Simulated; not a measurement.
**CH3F2GaS: one molecule under many settings**

Aim: run CH3F2GaS under a spread of inputs, and see what each costs and gives.

Program: an electronic-structure code, Gaussian basis. Level of theory: the settings change from run to run. These are calculated values, not measurements.

**1. The relaxed structure**

The geometry comes from an earlier relaxation with PBE0-D4 in a triple-zeta def2 set; it is a stationary point, not always the lowest conformer.

SMILES `C[S][Ga]([F])[F]`, 8 atoms, charge 0, spin multiplicity 1.

Atoms are counted from 1 here; the program's logs count them from 0.

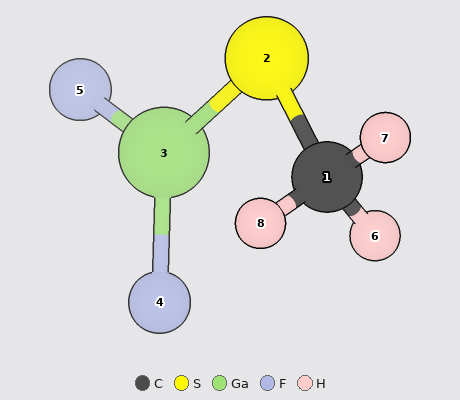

The structure; carbon dark grey, sulfur yellow, gallium green, fluorine light blue, hydrogen pink; atoms are numbered from 1 in the order of the file.

**2. B2GP-PLYP/def2-mTZVPP**

Options: the search for lower states set to off.

in.yaml reads:

```yaml
crystal:
  periodic: [false, false, false]
  atoms:
    - {symbol: C, position_ang: [-0.493918, -0.835999, 1.001404]}
    - {symbol: S, position_ang: [0.777904, 0.471511, 0.985806]}
    - {symbol: Ga, position_ang: [0.685090, 1.063497, -1.088010]}
    - {symbol: F, position_ang: [-0.409097, 0.286088, -2.202707]}
    - {symbol: F, position_ang: [1.661049, 2.315313, -1.795058]}
    - {symbol: H, position_ang: [-0.262081, -1.625938, 0.290951]}
    - {symbol: H, position_ang: [-0.477729, -1.246283, 2.010557]}
    - {symbol: H, position_ang: [-1.481219, -0.428189, 0.797056]}
basis:
  gaussian: {orbitals: def2-mTZVPP}
hamiltonian: {xc: {name: B2GP-PLYP}}
scf: {lower_state_search: off}
output: {forces: true}
```

Run with:

```sh
$ dft run in.yaml --threads 4 --pin off --events-out ev --progress --plain --max-ram 10444MiB
```

What it wrote, shortened:

```text
Functional definition: B2GP-PLYP
  name "B2GP-PLYP"
  cite "Karton, Tarnopolsky, Lamère, Schatz & Martin, J. Phys. Chem. A 112, 12868 (2008) doi:10.1021/jp801805p"
  cite "Becke, Phys. Rev. A 38, 3098 (1988) doi:10.1103/PhysRevA.38.3098"
  cite "Lee, Yang & Parr, Phys. Rev. B 37, 785 (1988) doi:10.1103/PhysRevB.37.785"
[...]
1310 factors; integrals over basis functions are off by at most 1.2e-3 eV
[...]
mean field -69704.13510536 eV, -2561.5797179624 hartree, gradient 8.3e-6 eV, S^2 0.000000; 0 other end points of the search recorded, 0 dependent functions left out
17 core orbitals not correlated: weight in the atoms' cores, before any rotation towards them, 1.000 or more for the frozen orbitals, at most 0.000 for the correlated occupied ones
reference -69704.13521554 eV, -2561.5797220112 hartree; 20, 20 occupied and 108, 108 virtual orbitals, 1310 factors
second order -28.91096844 eV of doubles, -0.00000000 eV of singles
[...]
Total energy: -69714.54316417 eV, -2561.9622070689 hartree
Atom 0 at    -0.493918    -0.835999     1.001404 Å, force    -0.398773    -0.430492     0.071392 eV/Å
Atom 1 at     0.777904     0.471511     0.985806 Å, force     0.310546     0.261145     0.169617 eV/Å
Atom 2 at     0.685090     1.063497    -1.088010 Å, force     0.011469     0.014241    -0.003368 eV/Å
Atom 3 at    -0.409097     0.286088    -2.202707 Å, force    -0.135687    -0.099399    -0.129960 eV/Å
Atom 4 at     1.661049     2.315313    -1.795058 Å, force     0.129328     0.160808    -0.078532 eV/Å
Atom 5 at    -0.262081    -1.625938     0.290951 Å, force    -0.029295     0.100075     0.082258 eV/Å
Atom 6 at    -0.477729    -1.246283     2.010557 Å, force    -0.010571     0.044087    -0.130801 eV/Å
Atom 7 at    -1.481219    -0.428189     0.797056 Å, force     0.122983    -0.050464     0.019395 eV/Å
Dipole moment:    -0.220333    -0.383017     0.481867 e Å
Checks for a lower state left out: starts, cluster_reference, orbital_swaps, neighbouring_geometries, increment
```

It took 2.1 s on 4 threads of AMD EPYC 9R05, shared host; peak memory 0.54 GiB.

Largest force 0.591 eV/Å, dipole 3.14 D.

**3. B3LYP/pcseg-2**

Set apart from the defaults: a point charge of -1.00 e beside it, D3(BJ) dispersion.

in.yaml, as its differences from that of step 2:

```diff
@@ -12,5 +12,3 @@
 basis:
-  gaussian: {orbitals: def2-mTZVPP}
-hamiltonian: {xc: {name: B2GP-PLYP}}
-scf: {lower_state_search: off}
-output: {forces: true}
+  gaussian: {orbitals: pcseg-2, point_charges: [{charge: -1.00, position_ang: [5.363, -0.012, -0.026]}]}
+hamiltonian: {xc: {name: B3LYP}, dispersion: d3bj}
```

Same command.

What it wrote, shortened:

```text
Functional definition: B3LYP
  name "B3LYP"
  cite "Stephens, Devlin, Chabalowski & Frisch, J. Phys. Chem. 98, 11623 (1994) doi:10.1021/j100096a001"
  cite "Becke, Phys. Rev. A 38, 3098 (1988) doi:10.1103/PhysRevA.38.3098"
  cite "Lee, Yang & Parr, Phys. Rev. B 37, 785 (1988) doi:10.1103/PhysRevB.37.785"
  cite "Vosko, Wilk & Nusair, Can. J. Phys. 58, 1200 (1980) doi:10.1139/p80-159"
[...]
1290 factors; their error is unknown
[...]
mean field -69742.98880581 eV, -2563.0075651178 hartree, gradient 5.4e-5 eV, S^2 0.000000; 0 other end points of the search recorded, 0 dependent functions left out
reference -69742.98908903 eV, -2563.0075755258 hartree; 37, 37 occupied and 172, 172 virtual orbitals, 1290 factors
Total energy: -69743.28383082 eV, -2563.0184070869 hartree
```

Run time: 0.95 s. Hardware: 4 threads of AMD EPYC 9R05, shared host; peak memory 0.5 GiB.

**4. revPBE0/def2-mTZVPP**

This run has multiplicity 3, restricted open-shell orbitals, a point charge of -1.00 e beside it, D3(BJ) dispersion, relativity set to none, high accuracy, the search for lower states set to light.

in.yaml, as its differences from that of step 3:

```diff
@@ -12,3 +12,6 @@
 basis:
-  gaussian: {orbitals: pcseg-2, point_charges: [{charge: -1.00, position_ang: [5.363, -0.012, -0.026]}]}
-hamiltonian: {xc: {name: B3LYP}, dispersion: d3bj}
+  gaussian: {orbitals: def2-mTZVPP, point_charges: [{charge: -1.00, position_ang: [5.721, -0.137, -0.054]}]}
+magnetization: {spin_polarized: false, initial_magnetization: 2}
+hamiltonian: {xc: {name: revPBE0}, dispersion: d3bj, pseudopotentials: {relativity: none}}
+accuracy: high
+scf: {lower_state_search: light}
```

Launched as before.

What it wrote, shortened:

```text
Functional definition: revPBE0
  name "revPBE0"
  cite "Zhang & Yang, Phys. Rev. Lett. 80, 890 (1998) doi:10.1103/PhysRevLett.80.890"
  cite "Adamo & Barone, J. Chem. Phys. 110, 6158 (1999) doi:10.1063/1.478522"
  cite "Perdew, Burke & Ernzerhof, Phys. Rev. Lett. 77, 3865 (1996) doi:10.1103/PhysRevLett.77.3865"
[...]
2898 factors; integrals over basis functions are off by at most 2.1e-8 eV
[...]
mean field -69725.78170891 eV, -2562.3752159701 hartree, gradient 5.1e-8 eV, S^2 2.000000; 7 other end points of the search recorded, 0 dependent functions left out
reference -69725.78171278 eV, -2562.3752161123 hartree; 38, 36 occupied and 107, 109 virtual orbitals, 2898 factors
Total energy: -69726.12217302 eV, -2562.3877277952 hartree
```

Wall time 5.5 s (4 threads of AMD EPYC 9R05, shared host); peak memory 0.96 GiB.

**5. BHLYP/cc-pVTZ**

Set apart from the defaults: atoms shaken by 0.08 Å, finite nuclei, a point charge of 0.50 e beside it, D3(BJ) dispersion, the search for lower states set to off.

in.yaml reads:

```yaml
crystal:
  periodic: [false, false, false]
  atoms:
    - {symbol: C, position_ang: [-0.601989, -0.830584, 0.918821]}
    - {symbol: S, position_ang: [0.714338, 0.602328, 0.992879]}
    - {symbol: Ga, position_ang: [0.718683, 1.062564, -1.105325]}
    - {symbol: F, position_ang: [-0.490417, 0.251974, -2.264309]}
    - {symbol: F, position_ang: [1.706128, 2.313331, -1.744466]}
    - {symbol: H, position_ang: [-0.154300, -1.601009, 0.257187]}
    - {symbol: H, position_ang: [-0.662171, -1.266705, 1.886687]}
    - {symbol: H, position_ang: [-1.562179, -0.481903, 0.875916]}
basis:
  gaussian: {orbitals: cc-pVTZ, nuclear_model: gaussian, point_charges: [{charge: 0.50, position_ang: [4.845, 0.041, -0.720]}]}
hamiltonian: {xc: {name: BHLYP}, dispersion: d3bj}
scf: {lower_state_search: off}
```

The command is unchanged.

What it wrote, shortened:

```text
Functional definition: BHLYP
  name "BHLYP"
  cite "Becke, J. Chem. Phys. 98, 1372 (1993) doi:10.1063/1.464304"
  cite "Becke, Phys. Rev. A 38, 3098 (1988) doi:10.1103/PhysRevA.38.3098"
  cite "Lee, Yang & Parr, Phys. Rev. B 37, 785 (1988) doi:10.1103/PhysRevB.37.785"
[...]
1502 factors; their error is unknown
[...]
mean field -69736.10057366 eV, -2562.7544272553 hartree, gradient 8.6e-6 eV, S^2 0.000000; 0 other end points of the search recorded, 0 dependent functions left out
reference -69736.10074706 eV, -2562.7544336276 hartree; 37, 37 occupied and 172, 172 virtual orbitals, 1502 factors
Total energy: -69736.34888700 eV, -2562.7635526024 hartree
Checks for a lower state left out: stability, starts, cluster_reference, orbital_swaps, neighbouring_geometries, increment
```

Run time: 0.65 s. Hardware: 4 threads of AMD EPYC 9R05, shared host; peak memory 0.51 GiB.

**6. B2GP-PLYP/aug-cc-pVTZ**

Set apart from the defaults: the search for lower states set to off.

in.yaml reads:

```yaml
crystal:
  periodic: [false, false, false]
  atoms:
    - {symbol: C, position_ang: [-0.493918, -0.835999, 1.001404]}
    - {symbol: S, position_ang: [0.777904, 0.471511, 0.985806]}
    - {symbol: Ga, position_ang: [0.685090, 1.063497, -1.088010]}
    - {symbol: F, position_ang: [-0.409097, 0.286088, -2.202707]}
    - {symbol: F, position_ang: [1.661049, 2.315313, -1.795058]}
    - {symbol: H, position_ang: [-0.262081, -1.625938, 0.290951]}
    - {symbol: H, position_ang: [-0.477729, -1.246283, 2.010557]}
    - {symbol: H, position_ang: [-1.481219, -0.428189, 0.797056]}
basis:
  gaussian: {orbitals: aug-cc-pVTZ}
hamiltonian: {xc: {name: B2GP-PLYP}}
scf: {lower_state_search: off}
```

Launched as before.

What it wrote, shortened:

```text
Functional definition: B2GP-PLYP
  name "B2GP-PLYP"
  cite "Karton, Tarnopolsky, Lamère, Schatz & Martin, J. Phys. Chem. A 112, 12868 (2008) doi:10.1021/jp801805p"
  cite "Becke, Phys. Rev. A 38, 3098 (1988) doi:10.1103/PhysRevA.38.3098"
  cite "Lee, Yang & Parr, Phys. Rev. B 37, 785 (1988) doi:10.1103/PhysRevB.37.785"
[...]
1882 factors; integrals over basis functions are off by at most 8.6e-4 eV
[...]
mean field -69705.48264397 eV, -2561.6292390929 hartree, gradient 5.6e-6 eV, S^2 0.000000; 0 other end points of the search recorded, 0 dependent functions left out
17 core orbitals not correlated: weight in the atoms' cores, before any rotation towards them, 1.000 or more for the frozen orbitals, at most 0.000 for the correlated occupied ones
reference -69705.48278836 eV, -2561.6292443989 hartree; 20, 20 occupied and 279, 279 virtual orbitals, 1882 factors
second order -32.55110552 eV of doubles, -0.00000000 eV of singles
Total energy: -69717.20118634 eV, -2562.0598875819 hartree
Checks for a lower state left out: stability, starts, cluster_reference, orbital_swaps, neighbouring_geometries, increment
```

It took 2.6 s on 4 threads of AMD EPYC 9R05, shared host; peak memory 1.2 GiB.

**7. wB97/aug-cc-pVTZ**

Options: coordinates scaled by 1.05, the search for lower states set to off.

in.yaml reads:

```yaml
crystal:
  periodic: [false, false, false]
  atoms:
    - {symbol: C, position_ang: [-0.518614, -0.877798, 1.051474]}
    - {symbol: S, position_ang: [0.816799, 0.495086, 1.035096]}
    - {symbol: Ga, position_ang: [0.719344, 1.116672, -1.142411]}
    - {symbol: F, position_ang: [-0.429552, 0.300392, -2.312842]}
    - {symbol: F, position_ang: [1.744101, 2.431079, -1.884810]}
    - {symbol: H, position_ang: [-0.275185, -1.707235, 0.305499]}
    - {symbol: H, position_ang: [-0.501615, -1.308597, 2.111085]}
    - {symbol: H, position_ang: [-1.555279, -0.449599, 0.836909]}
basis:
  gaussian: {orbitals: aug-cc-pVTZ}
hamiltonian: {xc: {name: wB97}}
scf: {lower_state_search: off}
output: {forces: true}
```

Same command.

What it wrote, shortened:

```text
Functional definition: wB97
  name "wB97"
  cite "Chai & Head-Gordon, J. Chem. Phys. 128, 084106 (2008) doi:10.1063/1.2834918"
  cite "Becke, J. Chem. Phys. 107, 8554 (1997) doi:10.1063/1.475007"
[...]
  # The coefficients of nought are those of the uniform gas.
[...]
      + integral(e_c_pw_opposite_spin*poly(b97_u_opposite, 1, cos1, cos2, cos3, cos4))
[...]
1575 factors; their error is unknown
621 factors; integrals over basis functions are off by at most 4.0e-5 eV
[...]
mean field -69743.06758033 eV, -2563.0104600280 hartree, gradient 3.7e-6 eV, S^2 0.000000; 0 other end points of the search recorded, 0 dependent functions left out
[...]
reference -69743.06756418 eV, -2563.0104594347 hartree; 37, 37 occupied and 279, 279 virtual orbitals, 1575 factors
Total energy: -69743.06756418 eV, -2563.0104594347 hartree
Atom 0 at    -0.518614    -0.877798     1.051474 Å, force    -0.141621    -0.171355     0.080755 eV/Å
Atom 1 at     0.816799     0.495086     1.035096 Å, force    -1.211159    -0.708790    -1.610993 eV/Å
Atom 2 at     0.719344     1.116672    -1.142411 Å, force    -0.077533     0.022887    -0.331880 eV/Å
Atom 3 at    -0.429552     0.300392    -2.312842 Å, force     1.213299     0.860012     1.241814 eV/Å
Atom 4 at     1.744101     2.431079    -1.884810 Å, force    -1.115733    -1.430130     0.806037 eV/Å
Atom 5 at    -0.275185    -1.707235     0.305499 Å, force    -0.278287     1.274625     1.056620 eV/Å
Atom 6 at    -0.501615    -1.308597     2.111085 Å, force     0.043394     0.692150    -1.533711 eV/Å
Atom 7 at    -1.555279    -0.449599     0.836909 Å, force     1.567640    -0.539399     0.291356 eV/Å
Dipole moment:    -0.223939    -0.406615     0.543095 e Å
Checks for a lower state left out: stability, starts, cluster_reference, orbital_swaps, neighbouring_geometries, increment
```

Run time: 3.1 s. Hardware: 4 threads of AMD EPYC 9R05, shared host; peak memory 0.86 GiB.

Largest force 2.136 eV/Å, dipole 3.43 D.

[end of part 1 of 2]
